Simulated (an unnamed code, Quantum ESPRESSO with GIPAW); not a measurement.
# Solid-state NMR of BaS by GIPAW

Aim: the magnetic shielding of every site in BaS.

Main program and level: Quantum ESPRESSO with GIPAW 8.0dev (patched build); DFT, PBE, plane-wave PAW (pslibrary 1.0.0 recipes), scalar-relativistic, GIPAW; a patched development version of the program.

## Step 1: The starting structure

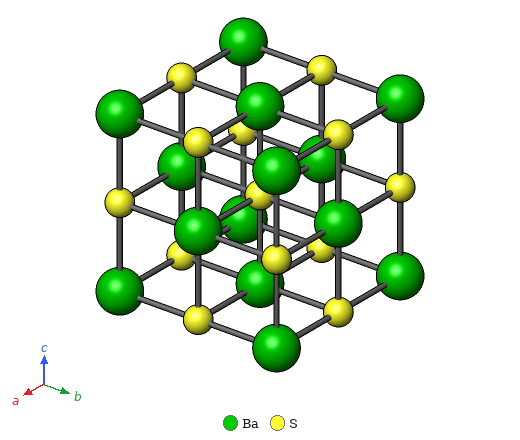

The cell as given, from a free direction (barium green, sulfur yellow). This picture shows the conventional cell, with its axes. Some periodic images of atoms are drawn too.

The cell is an entry of the Crystallography Open Database.

## Step 2: Ground state

The shielding is a linear response of the occupied states, which this run provides. It is converged far beyond what an energy needs, since the response uses the wavefunctions themselves. No empty states are asked for: the response is solved without them. The mesh has a spacing of 0.22 Å⁻¹ at most. The PAW files were made with ld1.x from the pslibrary 1.0.0 recipes, with GIPAW reconstruction switched on.

scf.in reads:

```
&control
  calculation = 'scf'
  prefix = 'x'
  outdir = './tmp/'
  pseudo_dir = './'
/
&system
  ibrav = 0
  nat = 2
  ntyp = 2
  ecutwfc = 55
  ecutrho = 330
  nbnd = 8
/
&electrons
  conv_thr = 1.0d-10
  mixing_beta = 0.7
  electron_maxstep = 100
/
ATOMIC_SPECIES
  Ba 137.327 Ba.pbe-spn-kjpaw_psl.1.0.0-gipaw.UPF
  S 32.060 S.pbe-n-kjpaw_psl.1.0.0-gipaw.UPF
CELL_PARAMETERS angstrom
  0.00000000 3.19375000 3.19375000
  3.19375000 0.00000000 3.19375000
  3.19375000 3.19375000 0.00000000
ATOMIC_POSITIONS crystal
  Ba 0.00000000 0.00000000 0.00000000
  S 0.50000000 0.50000000 0.50000000
K_POINTS automatic
  8 8 8 0 0 0
```

Launch:

```
$ mpirun -np 4 pw.x -nk 4 -in scf.in > scf.out
```

Log:

```text
[...]
as large as its charge; the limit is 4.5
     Functions over the limit replaced by smooth ones with the moment of the charge, as mend_augmentation asks: 4
     This moves results (see INPUT_PW). Waves and levels in the save fit builds from 8.0dev_s219 on
     using ibrav=0 with symmetry is DISCOURAGED, use correct ibrav instead

     bravais-lattice index     =            0
     lattice parameter (alat)  =       8.5352  a.u.
     unit-cell volume          =     439.6725 (a.u.)^3
     number of atoms/cell      =            2
     number of atomic types    =            2
     number of electrons       =        16.00
     number of Kohn-Sham states=            8
     kinetic-energy cutoff     =      55.0000  Ry
     charge density cutoff     =     330.0000  Ry
     scf convergence threshold =      1.0E-10
     mixing beta               =       0.7000
     number of iterations used =            8  plain     mixing
     Exchange-correlation= SLA-PW-PBX-PBC
                           (   1   4   3   4   0   0   0)
[...]
Ba               10.00   137.32700     Ba( 1.00)
     S                 6.00    32.06000     S ( 1.00)

     48 Sym. Ops., with inversion, found
[...]
number of k points=    29
[...]
Dense  grid:    44399 G-vectors     FFT dimensions: (  50,  50,  50)

     Smooth grid:    24213 G-vectors     FFT dimensions: (  45,  45,  45)

     Initial potential from superposition of free atoms

     starting charge      15.9830, renormalised to      16.0000
     Starting wfcs are    9 randomized atomic wfcs

     Self-consistent Calculation

     iteration #  1     ecut=    55.00 Ry     beta= 0.70
     Davidson diagonalization with overlap
     ethr =  1.00E-02,  avg # of iterations =  1.9

     total energy              =    -502.67954741 Ry
     estimated scf accuracy    <       0.17856217 Ry

     iteration #  2     ecut=    55.00 Ry     beta= 0.70
     Davidson diagonalization with overlap
     ethr =  1.12E-03,  avg # of iterations =  3.9

     total energy              =    -502.74742042 Ry
     estimated scf accuracy    <       0.15373558 Ry

     iteration #  3     ecut=    55.00 Ry     beta= 0.70
     Davidson diagonalization with overlap
     ethr =  9.61E-04,  avg # of iterations =  2.0

     total energy              =    -502.77040697 Ry
     estimated scf accuracy    <       0.00357287 Ry

[...]
total energy              =    -502.77417250 Ry
[...]
iteration # 14     ecut=    55.00 Ry     beta= 0.70
     Davidson diagonalization with overlap
     ethr =  8.97E-13,  avg # of iterations =  2.0

     total energy              =    -502.77417250 Ry
     estimated scf accuracy    <          1.4E-10 Ry

     iteration # 15     ecut=    55.00 Ry     beta= 0.70
     Davidson diagonalization with overlap
     ethr =  8.78E-13,  avg # of iterations =  2.2

     End of self-consistent calculation
     [one-electron energies left out]

!    total energy              =    -502.77417250 Ry
     total all-electron energy =    -17069.968266 Ry
     estimated scf accuracy    <          9.0E-12 Ry

     The total energy is the sum of the following terms:
     one-electron contribution =      -3.01341805 Ry
     hartree contribution      =       9.27632979 Ry
     xc contribution           =     -25.46395486 Ry
     ewald contribution        =     -62.49130840 Ry
     one-center paw contrib.   =    -421.08182098 Ry

     convergence has been achieved in  15 iterations
[...]
JOB DONE.
```

The job ended after 14 s (4 MPI ranks of Arm Neoverse V1, shared host; peak memory 0.54 GiB).

It converged in 15 cycles to an estimated accuracy of 9e-12 Ry, on 29 irreducible k-points.

## Step 3: GIPAW: job nmr

A uniform field breaks periodicity, so gipaw.x applies it as a wave of small q and takes the limit. It solves for the first-order states, builds the induced current and gets the field at each nucleus by Biot–Savart; the PAW spheres add what the smooth waves miss near the nuclei. pawproj makes the reconstruction use the PAW data sets' own projectors.

nmr.in reads:

```
&inputgipaw
  job = 'nmr'
  prefix = 'x'
  tmp_dir = './tmp/'
  restart_mode = 'from_scratch'
  verbosity = 'low'
  q_gipaw = 0.01
  spline_ps = .true.
  conv_threshold = 1.0d-14
  use_nmr_macroscopic_shape = .false.
  pawproj(1) = .true.
  pawproj(2) = .true.
/
```

Launch:

```
$ mpirun -np 4 gipaw.x -in nmr.in > nmr.out
```

Log:

```text
[banner, memory and clock lines left out]
[a note of our patched build left out]

     Parallelizing q-star over 1 images

     IMPORTANT: XC functional enforced from input :
     Exchange-correlation= PBE
                           (   1   4   3   4   0   0   0)
     Any further DFT definition will be discarded
     Please, verify this is what you really want

     In Ba.pbe-spn-kjpaw_psl.1.0.0-gipaw.UPF the largest augmentation function (projectors 4 and 5, L = 2) is 15.9 times
     as large as its charge; the limit is 4.5
     Functions over the limit replaced by smooth ones with the moment of the charge, as in the saved run: 4

[...]
projs nearly linearly dependent: l=0  n1,n2= 1, 2  s=  0.99046270
[...]
alpha_pv=     52.0796 eV

     spline_ps is .false., expect some extrapolation errors

     q-space interpolation up to    66.00 Rydberg

     GIPAW job: nmr
     NMR macroscopic correction: no
[...]
Computing the magnetic susceptibility     isolve=0    ethr=  0.1000E-13
     Starting from scratch
     k-point #    1 of    29      pool #  1    cpu time:       1.0
[...]
End of magnetic susceptibility calculation

     f-sum rule (1st term):
           -19.3236         -0.0000         -0.0000
            -0.0000        -19.3236         -0.0000
            -0.0000         -0.0000        -19.3236

     f-sum rule (2nd term):
             0.1915         -0.0000         -0.0000
            -0.0000          0.1915         -0.0000
            -0.0000         -0.0000          0.1915

     f-sum rule (should be   -19.1320):
           -19.1321         -0.0000         -0.0000
            -0.0000        -19.1321         -0.0000
            -0.0000         -0.0000        -19.1321

[... susceptibilities left out ...]
     Contributions to the NMR chemical shifts: -------------------------------

     Macroscopic shape contribution in ppm:                    0.00
             0.0000          0.0000          0.0000
             0.0000          0.0000          0.0000
             0.0000          0.0000          0.0000

     Core contribution in ppm:

     Atom  1  Ba  pos: (  0.000000  0.000000  0.000000)  core sigma:        6129.78
     Atom  2  S   pos: (  0.707107  0.707107  0.707107)  core sigma:         979.79

     Bare contribution in ppm:

     Atom  1  Ba  pos: (  0.000000  0.000000  0.000000)  bare sigma:          78.91
[...]
Atom  2  S   pos: (  0.707107  0.707107  0.707107)  bare sigma:          -7.22
[...]
Diamagnetic contribution in ppm:

     Atom  1  Ba  pos: (  0.000000  0.000000  0.000000)  dia sigma:         -38.71
[...]
Atom  2  S   pos: (  0.707107  0.707107  0.707107)  dia sigma:          -5.41
[...]
Paramagnetic contribution in ppm:

     Atom  1  Ba  pos: (  0.000000  0.000000  0.000000)  para sigma:       -4205.28
[...]
Atom  2  S   pos: (  0.707107  0.707107  0.707107)  para sigma:       -1011.76
[...]
Paramagnetic US occ-occ contribution in ppm:

     Atom  1  Ba  pos: (  0.000000  0.000000  0.000000)  para_oo sigma:          -6.29
[...]
Atom  2  S   pos: (  0.707107  0.707107  0.707107)  para_oo sigma:           2.66
[...]
Paramagnetic US L_R Q_R contribution in ppm:

     Atom  1  Ba  pos: (  0.000000  0.000000  0.000000)  para_lq sigma:        2484.96
[...]
Atom  2  S   pos: (  0.707107  0.707107  0.707107)  para_lq sigma:         133.77
[...]
Total NMR chemical shifts in ppm: ---------------------------------------
     (adopting the Simpson convention for anisotropy and asymmetry)-----------

     Atom  1  Ba  pos: (  0.000000  0.000000  0.000000)  Total sigma:        4443.37
          4443.3711         -0.0000         -0.0000
             0.0000       4443.3711          0.0000
             0.0000          0.0000       4443.3711

     Ba      1    anisotropy:      0.00    eta:    0.0000
[...]
Atom  2  S   pos: (  0.707107  0.707107  0.707107)  Total sigma:          91.83
            91.8333          0.0000          0.0000
             0.0000         91.8333          0.0000
             0.0000          0.0000         91.8333

     S       2    anisotropy:      0.00    eta:    0.0000
[...]
```

The job ended after 2.2 min (4 MPI ranks; peak memory 0.33 GiB; 8.9 min of CPU time).

The f-sum rule is met to 1.0e-4 of 19.1 (5.2e-4 %). Converged shieldings require that this miss be small, but a small miss does not prove them. This build smooths some augmentation functions of the files as it reads them, which, it says, moves results; by how much was not measured here.

From the symmetric part of each tensor, with principal values σ11 ≤ σ22 ≤ σ33: σ_iso is their mean, the span is σ33 − σ11 and the skew 3(σ_iso − σ22)/span. (gipaw.x prints an anisotropy in another convention.)

```
site  atom no.  atoms in cell  σ_iso (ppm)  span (ppm)  skew
  Ba         1              1         4443           0     -
   S         2              1         91.8         0.0     -
```

The macroscopic shape term is switched off. For a spherical sample the valence susceptibility of this run would add about 7 ppm to every site, a rough estimate, since the susceptibility converges slowly and lacks part of the PAW terms. Differences within the crystal don't depend on it, but shieldings of different compounds can't be compared to better than a few ppm without it.

Ba and S sit on cubic site symmetry, where the tensor must be isotropic.

How the isotropic values are made up (ppm). The core part is that of the free atom's core; bare is the current of the smooth valence states; the last two are what the PAW spheres add to the diamagnetic and the paramagnetic current:

```
site    core  bare  reconstruction, dia  reconstruction, para
  Ba  6129.8  78.9                -38.7               -1726.6
   S   979.8  -7.2                 -5.4                -875.3
```

The quadrupolar nuclei (137Ba and 33S) sit on sites where the field gradient vanishes by symmetry, so they have no quadrupolar coupling.

## Step 4: Sites, surroundings and shifts

Covalently bonded atoms count as neighbours within 1.18 times the sum of their radii. Otherwise a cation's neighbours lie within 1.2 times its shortest bond (1.3 for large cations, each anion's radius taken off where they differ), and an anion's are the cations that count it.

```
site  atom no.  atoms in cell  surroundings  bonds (Å)  σ_iso (ppm)
  Ba         1              1          BaS6      3.194         4443
   S         2              1  bound to Ba6      3.194         91.8
```

## Step 5: Cost against result

Each row names what was changed: another mesh tests the sampling of the zone; another functional shows how far the paramagnetic term hangs on the exchange-correlation form; another cutoff tests the basis.

Changes of σ_iso (ppm) against the run above (PBE, cutoffs 55 and 330 Ry, mesh 8×8×8, 9.9 min). Times are CPU times of pw.x and gipaw.x together, on 4 MPI ranks of Arm Neoverse V1, shared host; on a shared host they are rough. A run is marked as doubtful where the f-sum miss passes 0.015 electrons, or that much for each three atoms in larger cells (with Tl, Pb, Hg, Bi or Sn a third of that, or a mesh spacing over 0.26 Å⁻¹), or where the susceptibility is unphysically large.

```
                                      run  CPU time  f-sum miss      Ba      S
                            mesh 10×10×10    16 min      5.0e-4    +0.9   +0.2
                                      LDA   9.6 min      5.0e-4  -115.2  -98.6
cutoffs 40 and 240 Ry (coarse on purpose)   5.4 min      0.0016    +0.8   -0.2
                      mesh 5×5×5 (marked)   3.8 min       0.025   -21.2   +1.0
                                 Wu-Cohen   9.8 min      3.0e-4   -55.1  -50.2
                    cutoffs 70 and 420 Ry    11 min      5.0e-4    +0.2   -0.0
```

The largest move is -115.2 ppm, on Ba, from LDA.

## Step 6: A bad input

For contrast, the same job on a spoilt input.

Edit scf.in of step 2 so:

```diff
@@ -17,3 +17,3 @@
   mixing_beta = 0.7
-  electron_maxstep = 100
+  electron_maxstep = 5
 /
```

Launch:

```
$ mpirun -np 4 pw.x -nk 4 -in scf.in > scf.out
```

Log:

```text
[banner, memory and clock lines left out]
[...]
as large as its charge; the limit is 4.5
     Functions over the limit replaced by smooth ones with the moment of the charge, as mend_augmentation asks: 4
     This moves results (see INPUT_PW). Waves and levels in the save fit builds from 8.0dev_s219 on
     using ibrav=0 with symmetry is DISCOURAGED, use correct ibrav instead

     bravais-lattice index     =            0
     lattice parameter (alat)  =       8.5352  a.u.
     unit-cell volume          =     439.6725 (a.u.)^3
     number of atoms/cell      =            2
     number of atomic types    =            2
     number of electrons       =        16.00
     number of Kohn-Sham states=            8
     kinetic-energy cutoff     =      55.0000  Ry
     charge density cutoff     =     330.0000  Ry
     scf convergence threshold =      1.0E-10
     mixing beta               =       0.7000
     number of iterations used =            8  plain     mixing
     Exchange-correlation= SLA-PW-PBX-PBC
[...]
total energy              =    -502.67954741 Ry
     estimated scf accuracy    <       0.17856217 Ry

     iteration #  2     ecut=    55.00 Ry     beta= 0.70
     Davidson diagonalization with overlap
     ethr =  1.12E-03,  avg # of iterations =  3.9

     total energy              =    -502.74742042 Ry
     estimated scf accuracy    <       0.15373558 Ry

     iteration #  3     ecut=    55.00 Ry     beta= 0.70
     Davidson diagonalization with overlap
     ethr =  9.61E-04,  avg # of iterations =  2.0

     total energy              =    -502.77040697 Ry
     estimated scf accuracy    <       0.00357287 Ry

     iteration #  4     ecut=    55.00 Ry     beta= 0.70
     Davidson diagonalization with overlap
     ethr =  2.23E-05,  avg # of iterations =  4.5

     total energy              =    -502.77284553 Ry
     estimated scf accuracy    <       0.00515282 Ry

     iteration #  5     ecut=    55.00 Ry     beta= 0.70
     Davidson diagonalization with overlap
     ethr =  2.23E-05,  avg # of iterations =  2.7

     total energy              =    -502.77414067 Ry
     estimated scf accuracy    <       0.00006659 Ry

     End of self-consistent calculation

     convergence NOT achieved after   5 iterations: stopping

     XML data file, charge density
```

Run time: 5.6 s. Hardware: 4 MPI ranks; peak memory 0.52 GiB.

The SCF did not converge, so no response was computed. The fault: too few SCF iterations. 

## Step 7: Outcome

```json
{
 "137Ba shielding without shape term": "4443 ppm",
 "33S shielding without shape term": "91.8 ppm"
}
```

In words: 137Ba has one site (BaS6), with isotropic shielding 4443 ppm (shape term left out). A shift needs a reference, δ = σ_ref − σ, fixed on measured compounds; for 137Ba of this kind at this level too few were at hand, or they scattered too widely about a line, so none is given. Going to mesh 10×10×10 changes no isotropic shielding by more than 0.92 ppm, so the main run is converged in that respect. Going to cutoffs 70 and 420 Ry changes no isotropic shielding by more than 0.22 ppm, so the main run is converged in that respect. The cheaper run with cutoffs 40 and 240 Ry takes about 55 % of the time and is off by 0.77 ppm on Ba. The largest change with the functional is 115.2 ppm in absolute shielding; part of that drops out once each functional has its own reference line. Spin-orbit coupling is missing, which matters for Ba. The scalar-relativistic files are used with non-relativistic response operators, which weighs most on the heavy atoms' own shieldings. This build of gipaw.x prints that it is not audited and that its numbers are no references by themselves. It also reports spline_ps as false although the input sets it; why was not traced.

[Banner, clock, file and message-heading lines were taken out of the pw.x and gipaw.x logs.]

[Logs are printed without paths, hosts, clocks, repeated set-up lines and the standing remarks that a program may print on its own settings, such as how far it seeks lower states.]

[Hosts, paths, dates, database ids (printed as entryN), source tags and the programs' standing remarks are cut or masked in the printed files.]

[Where no reference line passes its bar on scatter, no shift is given, so a measured shift of this compound may stand uncompared.]
